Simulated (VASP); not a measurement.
## Geometry relaxation, with input and output: LaP

System: LaP (Immm, 2 atoms in the cell).
Method: Kohn-Sham DFT of a periodic cell, PBE, VASP PAW PBE potentials, recommended, no spin polarisation (VASP 6.6.1).

The structure derives from an entry of the Crystallography Open Database. It belongs to a series of runs on one base structure; here: strain = -0.01.

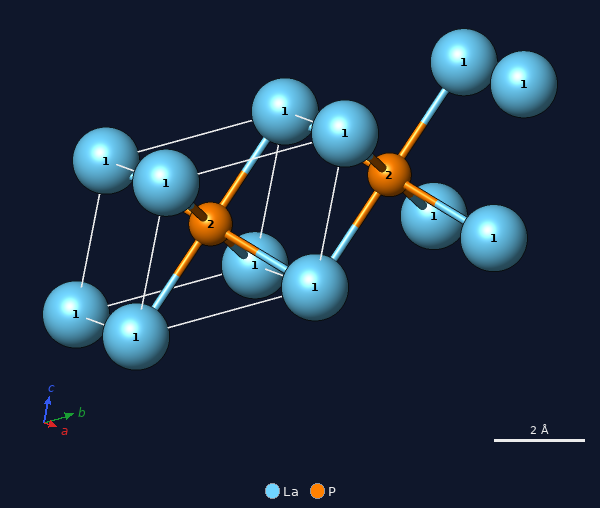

The input geometry (ball-and-stick view of the reduced cell, repeated 1 × 2 × 1, seen slightly off an axis; atoms are numbered from 1 in the order of the input). Near neighbours in the crystal (not all of them lie inside the picture): La has 6 P at 3.01 Å; P has 6 La at 3.01 Å.

### INCAR
```
  PREC = Accurate
  ENCUT = 520
  EDIFF = 1E-6
  ISMEAR = -1
  SIGMA = 0.05
  LREAL = F
  LASPH = T
  NELM = 100
  ALGO = Normal
  ISIF = 2
  LWAVE = F
  LCHARG = F
  GGA = PE
  IBRION = 2
  NSW = 60
  EDIFFG = -0.005
```

### KPOINTS
```
regular mesh
0
Gamma
  8 8 8
```

### POSCAR
```
LaP
1.0
   -0.0150625000      3.0125000000      3.0125000000
    3.0125000000     -0.0150625000      3.0125000000
    2.9974375000      2.9974375000      0.0000000000
La P
1 1
Direct
    0.0000000000      0.0000000000      0.0000000000
    0.5000000000      0.5000000000      0.5000000000
```

Machine: 1 thread of Intel Xeon @ 2.50GHz (Skylake/Cascade Lake), 160 GiB of memory available, shared host.

Launched with:
```bash
cat potpaw_PBE.64/La/POTCAR potpaw_PBE.64/P/POTCAR > POTCAR
mpirun -np 1 vasp_std > vasp.out
```

### OSZICAR
```
N       E                     dE             d eps       ncg     rms          rms(c)
DAV:   1     0.139247041109E+03    0.13925E+03   -0.58928E+03  2280   0.172E+03
DAV:   2     0.318273906440E+00   -0.13893E+03   -0.13541E+03  3240   0.245E+02
DAV:   3    -0.129889488549E+02   -0.13307E+02   -0.12941E+02  3180   0.113E+02
DAV:   4    -0.137297858413E+02   -0.74084E+00   -0.73578E+00  4188   0.223E+01
DAV:   5    -0.137648940895E+02   -0.35108E-01   -0.35078E-01  3480   0.467E+00    0.421E+00
DAV:   6    -0.134331979508E+02    0.33170E+00   -0.14340E+00  3752   0.669E+00    0.290E+00
DAV:   7    -0.134377323936E+02   -0.45344E-02   -0.10463E-01  3768   0.262E+00    0.142E+00
DAV:   8    -0.134475342953E+02   -0.98019E-02   -0.35268E-02  3448   0.231E+00    0.260E-01
DAV:   9    -0.134477528376E+02   -0.21854E-03   -0.39262E-03  4184   0.934E-01    0.184E-01
DAV:  10    -0.134477659826E+02   -0.13145E-04   -0.48546E-04  3872   0.292E-01    0.466E-02
DAV:  11    -0.134477535374E+02    0.12445E-04   -0.27556E-04  3840   0.156E-01    0.254E-02
DAV:  12    -0.134477491034E+02    0.44341E-05   -0.22283E-05  3448   0.301E-02    0.714E-03
DAV:  13    -0.134477487126E+02    0.39080E-06   -0.32681E-06  3280   0.199E-02
   1 F= -.13447749E+02 E0= -.13446670E+02  d E =-.134477E+02
```

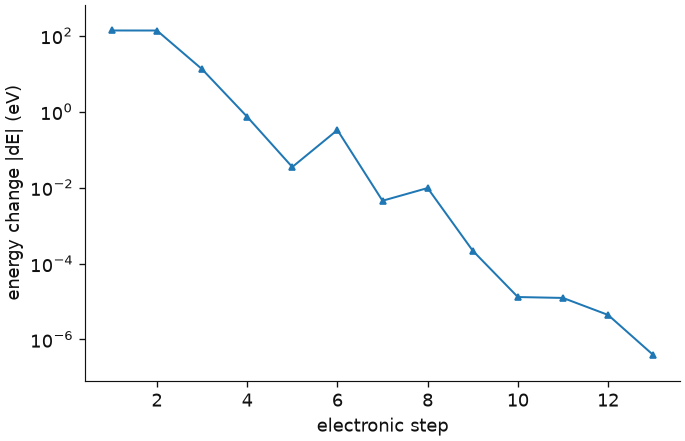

Convergence of the self-consistent field: energy change |dE| against the electronic step. It takes 13 electronic steps. The density is held fixed in the first few steps, and dE rises again when its update begins.

### Parts of OUTCAR
```
PREC = Accurate
   ENCUT = 520
   EDIFF = 1E-6
   ISMEAR = -1
   LREAL = F
   LASPH = T
   NELM = 100
   ISIF = 2
   GGA = PE
   IBRION = 2
   NSW = 60
   EDIFFG = -0.005

 ion  position               nearest neighbor table
   1  0.000  0.000  0.000-   2 3.01   2 3.01   2 3.01   2 3.01   2 3.01   2 3.01
   2  0.500  0.500  0.500-   1 3.01   1 3.01   1 3.01   1 3.01   1 3.01   1 3.01

  LATTYP: Found a body centered orthorhombic cell.
 ALAT       =     4.2390167649
 B/A-ratio  =     1.0100502513
 C/A-ratio  =     1.4213201632

  Lattice vectors:

 A1 = (   0.0150625000,  -3.0125000000,  -3.0125000000)
 A2 = (  -0.0150625000,   3.0125000000,  -3.0125000000)
 A3 = (   3.0125000000,  -0.0150625000,   3.0125000000)

Analysis of symmetry for initial positions (statically):
=====================================================================
 Subroutine PRICEL returns:
 Original cell was already a primitive cell.

 Routine SETGRP: Setting up the symmetry group for a
 body centered orthorhombic supercell.

 Subroutine GETGRP returns: Found  8 space group operations
 (whereof  8 operations were pure point group operations)
 out of a pool of  8 trial point group operations.

The static configuration has the point symmetry D_2h.

Analysis of symmetry for dynamics (positions and initial velocities):
=====================================================================
 Subroutine PRICEL returns:
 Original cell was already a primitive cell.

 Routine SETGRP: Setting up the symmetry group for a
 body centered orthorhombic supercell.

 Subroutine GETGRP returns: Found  8 space group operations
 (whereof  8 operations were pure point group operations)
 out of a pool of  8 trial point group operations.

The dynamic configuration has the point symmetry D_2h.

 Subroutine INISYM returns: Found  8 space group operations
 (whereof  8 operations are pure point group operations),
 and found     1 'primitive' translations

----------------------------------------------------------------------------------------

                                     Primitive cell

  volume of cell :      54.6764

  direct lattice vectors                    reciprocal lattice vectors
    -0.015062500  3.012500000  3.012500000    -0.165149357  0.165149357  0.165975104
     3.012500000 -0.015062500  3.012500000     0.165149357 -0.165149357  0.165975104
     2.997437500  2.997437500  0.000000000     0.166809149  0.166809149 -0.165975104

  length of vectors
     4.260344984  4.260344984  4.239016765     0.286524615  0.286524615  0.288441189

  position of ions in fractional coordinates (direct lattice)
     0.000000000  0.000000000  0.000000000
     0.500000000  0.500000000  0.500000000

  ion indices of the primitive-cell ions
   primitive index   ion index
                 1           1
                 2           2

----------------------------------------------------------------------------------------

 KPOINTS: regular mesh

Automatic generation of k-mesh.
 Grid dimensions read from file:
 generate k-points for:    8    8    8

 Generating k-lattice:

  Cartesian coordinates                     Fractional coordinates (reciprocal lattice)
    -0.020643670  0.020643670  0.020746888     0.125000000  0.000000000  0.000000000
     0.020643670 -0.020643670  0.020746888     0.000000000  0.125000000  0.000000000
     0.020851144  0.020851144 -0.020746888     0.000000000  0.000000000  0.125000000

  Length of vectors
     0.035815577  0.035815577  0.036055149

  Shift w.r.t. Gamma in fractional coordinates (k-lattice)
     0.000000000  0.000000000  0.000000000

 Subroutine IBZKPT returns following result:
 ===========================================

 Found     95 irreducible k-points:

 Following reciprocal coordinates:
            Coordinates               Weight
  0.000000  0.000000  0.000000      1.000000
  0.125000  0.000000  0.000000      4.000000
  0.250000  0.000000  0.000000      4.000000
  0.375000  0.000000  0.000000      4.000000
  0.500000  0.000000  0.000000      2.000000
  0.125000  0.125000  0.000000      2.000000
  0.250000  0.125000  0.000000      4.000000
  0.375000  0.125000  0.000000      4.000000
  0.500000  0.125000  0.000000      4.000000
 -0.375000  0.125000  0.000000      4.000000
 -0.250000  0.125000  0.000000      4.000000
 -0.125000  0.125000  0.000000      2.000000
  0.250000  0.250000  0.000000      2.000000
  0.375000  0.250000  0.000000      4.000000
  0.500000  0.250000  0.000000      4.000000
 -0.375000  0.250000  0.000000      4.000000
 -0.250000  0.250000  0.000000      2.000000
  0.375000  0.375000  0.000000      2.000000
  0.500000  0.375000  0.000000      4.000000
 -0.375000  0.375000  0.000000      2.000000
  0.500000  0.500000  0.000000      1.000000
 -0.000000 -0.000000  0.125000      4.000000
  0.125000  0.000000  0.125000      4.000000
  0.250000  0.000000  0.125000      8.000000
 [... further k-points ...]
   k-points           NKPTS =     95   k-points in BZ     NKDIM =     95   number of bands    NBANDS=     12
   number of dos      NEDOS =    301   number of ions     NIONS =      2
   total plane-waves  NPLWV =  32768
   dimension x,y,z NGX =    32 NGY =   32 NGZ =   32
   dimension x,y,z NGXF=    64 NGYF=   64 NGZF=   64
   ions per type =               1   1
   NGX,Y,Z   is equivalent  to a cutoff of  12.49, 12.49, 12.55 a.u.
   NGXF,Y,Z  is equivalent  to a cutoff of  24.97, 24.97, 25.10 a.u.
 SYSTEM =  unknown system
   PREC   = accura    normal or accurate (medium, high low for compatibility)
   ISTART =      0    job   : 0-new  1-cont  2-samecut
   ICHARG =      2    charge: 1-file 2-atom 10-const
   ISPIN  =      1    spin polarized calculation?
   LNONCOLLINEAR =      F non collinear calculations
   LSORBIT =      F    spin-orbit coupling
   LASPH  =      T    aspherical Exc in radial PAW
   ENCUT  =  520.0 eV  38.22 Ry    6.18 a.u.   7.92  7.92  7.88*2*pi/ulx,y,z
   NELM   =    100;   NELMIN=  2; NELMDL= -5     # of ELM steps
   EDIFF  = 0.1E-05   stopping-criterion for ELM
   LREAL  =      F    real-space projection
   EDIFFG = -.5E-02   stopping-criterion for IOM
   NSW    =     60    number of steps for IOM
   IBRION =      2    ionic relax: 0-MD 1-quasi-New 2-CG
   NFREE  =      1    steps in history (QN), initial steepest desc. (CG)
   ISIF   =      2    stress and relaxation
   ISYM   =      2    0-nonsym 1-usesym 2-fastsym
   POTIM  = 0.5000    time-step for ionic-motion
   TEBEG  =    0.0;   TEEND  =   0.0 temperature during run
   PSTRESS=    0.0 pullay stress
   NELECT =      16.0000    total number of electrons
   NUPDOWN=      -1.0000    fix difference up-down
   EMIN   =  10.00;   EMAX   =-10.00  energy-range for DOS
   EFERMI =   0.00;   METHOD = LEGACY
   ISMEAR =    -1;   SIGMA  =   0.05  broadening in eV -4-tet -1-fermi 0-gaus
   EFERMI_NEDOS =   21; number of points for ismear=-14 and -15
   IALGO  =     38    algorithm
   IMIX   =      4    mixing-type and parameters
     AMIX     =   0.40;   BMIX     =  1.00
     AMIX_MAG =   1.60;   BMIX_MAG =  1.00
  volume/ion in A,a.u.               =      27.34       184.49
  Fermi-wavevector in a.u.,A,eV,Ry     =   1.086879  2.053904 16.072658  1.181307
  Thomas-Fermi vector in A             =   2.223026
   LORBIT       =      0    0 simple, 1 ext, 2 COOP (PROOUT), +10 PAW based schemes
   GGA     = PE    functional components
   LHFCALC =     F    Hartree Fock is set to
   AEXX    =    0.0000 exact exchange contribution
   IVDW    =     0    specifies the selected vdW correction
   LEPSILON=     F    determine dielectric tensor
   LRPA    =     F    only Hartree local field effects (RPA)
 conjugate gradient relaxation of ions
 non-spin polarized calculation
  energy-cutoff  :      520.00
  volume of cell :       54.68
 maximum number of plane-waves:      1486
   NGX = 15   NGY = 15   NGZ = 15

 number of electron      15.9999999 magnetization

 Free energy of the ion-electron system (eV)
  ---------------------------------------------------
  ext. energy  EPLUGINS =         0.00000000
  ---------------------------------------------------
  free energy    TOTEN  =       -13.44774871 eV

  energy without entropy =      -13.44559143  energy(sigma->0) =      -13.44667007

 E-fermi :   6.4946     XC(G=0):  -9.7023     alpha+bet :-14.4269

 val. band max:        6.3869240169   @ k =   0.1250   0.1250   0.0000
 cond. band min:       6.5436948366   @ k =   0.0000   0.0000   0.0000
 fundamental gap:      0.1567708198
 Fermi energy:         6.4945774031

 k-point     1 :       0.0000    0.0000    0.0000
  band No.  band energies     occupation
      1     -25.2975      2.00000
      2      -8.8220      2.00000
      3      -8.8187      2.00000
      4      -8.8152      2.00000
      5      -2.6986      2.00000
      6       6.5437      0.54485
      7       6.5615      0.41575
      8       6.5804      0.30471
      9       8.2197      0.00000
     10       8.2631      0.00000
     11       8.3105      0.00000
     12       9.1379      0.00000

 k-point     2 :       0.1250    0.0000    0.0000
  band No.  band energies     occupation
      1     -25.2906      2.00000
      2      -8.9335      2.00000
      3      -8.8268      2.00000
      4      -8.8229      2.00000
      5      -2.4921      2.00000
      6       5.8762      1.99999
      7       6.1291      1.99866
      8       6.1605      1.99750
      9       8.2573      0.00000
     10       8.4593      0.00000
     11       8.5134      0.00000
     12       9.3338      0.00000

 k-point     3 :       0.2500    0.0000    0.0000
  band No.  band energies     occupation
      1     -25.2739      2.00000
      2      -9.1852      2.00000
      3      -8.8436      2.00000
      4      -8.8412      2.00000
      5      -1.9890      2.00000
      6       4.7218      2.00000
      7       5.4481      2.00000
      8       5.4873      2.00000
      9       8.4044      0.00000
     10       8.8971      0.00000
     11       8.9358      0.00000
     12       9.4951      0.00000

 k-point     4 :       0.3750    0.0000    0.0000
  band No.  band energies     occupation
      1     -25.2570      2.00000
      2      -9.4140      2.00000
      3      -8.8602      2.00000
      4      -8.8593      2.00000
      5      -1.4574      2.00000
      6       3.7904      2.00000
      7       4.9655      2.00000
      8       5.0097      2.00000
      9       8.7566      0.00000
     10       9.1989      0.00000
     11       9.2130      0.00000
     12       9.5653      0.00000

 k-point     5 :       0.5000    0.0000    0.0000
  band No.  band energies     occupation
      1     -25.2500      2.00000
      2      -9.5034      2.00000
      3      -8.8670      2.00000
      4      -8.8668      2.00000
      5      -1.2189      2.00000
      6       3.4231      2.00000
      7       4.7965      2.00000
      8       4.8424      2.00000
      9       8.9783      0.00000
     10       9.2725      0.00000
     11       9.2794      0.00000
     12       9.5551      0.00000

 [... the levels of 18 k-points are left out ...]

 k-point    24 :       0.2500    0.0000    0.1250
  band No.  band energies     occupation
      1     -25.2748      2.00000
      2      -9.1079      2.00000
      3      -8.8751      2.00000
      4      -8.8627      2.00000
      5      -2.1154      2.00000
      6       4.6968      2.00000
      7       5.8081      2.00000
      8       5.9587      1.99996
      9       7.8038      0.00000
     10       9.0417      0.00000
     11       9.1060      0.00000
     12       9.3827      0.00000

 [... further k-points ...]

------------------------ aborting loop because EDIFF is reached ----------------------------------------

  FORCE on cell =-STRESS in cart. coord.  units (eV):
  Direction    XX          YY          ZZ          XY          YZ          ZX
  --------------------------------------------------------------------------------------
  -------------------------------------------------------------------------------------
  Total        0.3110236      0.3110236      0.3102469      0.1132780      0.0000000      0.0000000
  in kB        9.1138852      9.1138852      9.0911262      3.3193701      0.0000000      0.0000000
  external PRESSURE =       9.1062989 kB  Pullay stress =       0.0000000 kB

 VOLUME and BASIS-vectors are now :
 -----------------------------------------------------------------------------
  energy-cutoff  :      520.00
  volume of cell :       54.68
      direct lattice vectors                 reciprocal lattice vectors
    -0.015062500  3.012500000  3.012500000    -0.165149357  0.165149357  0.165975104
     3.012500000 -0.015062500  3.012500000     0.165149357 -0.165149357  0.165975104
     2.997437500  2.997437500  0.000000000     0.166809149  0.166809149 -0.165975104

 POSITION                                       TOTAL-FORCE (eV/Angst)
 -----------------------------------------------------------------------------------
      0.00000      0.00000      0.00000         0.000000     -0.000000     -0.000000
      2.99744      2.99744      3.01250        -0.000000      0.000000      0.000000
 -----------------------------------------------------------------------------------
    total drift:                                0.000000     -0.000000     -0.000000

  FREE ENERGIE OF THE ION-ELECTRON SYSTEM (eV)
  ---------------------------------------------------
  free  energy   TOTEN  =       -13.4477487126 eV

  energy  without entropy=      -13.4455914300  energy(sigma->0) =      -13.44667007

 reached required accuracy - stopping structural energy minimisation
```

### CONTCAR
```
LaP
   1.00000000000000
    -0.0150625000000000    3.0125000000000002    3.0125000000000002
     3.0125000000000002   -0.0150625000000000    3.0125000000000002
     2.9974375000000002    2.9974375000000002    0.0000000000000000
  La              P
     1     1
Direct
     0.0000000000000000    0.0000000000000000    0.0000000000000000
     0.5000000000000000    0.5000000000000000    0.5000000000000000

  0.00000000E+00  0.00000000E+00  0.00000000E+00
  0.00000000E+00  0.00000000E+00  0.00000000E+00
```

### Key numbers

| quantity | value |
| --- | --- |
| outcome | converged |
| space group (tolerance 0.01 Å) | Immm (71) |
| electrons treated | 16 |
| free energy | −13.4477 eV |
| Fermi energy | 6.495 eV |
| gap on the k-point mesh | none (metallic) |
| pressure | 0.91 GPa |
| final volume | 54.68 Å³ |
| largest force (length of the vector) | under 0.001 eV/Å |
| wall time | 86 s |
| peak memory | 0.24 GiB |
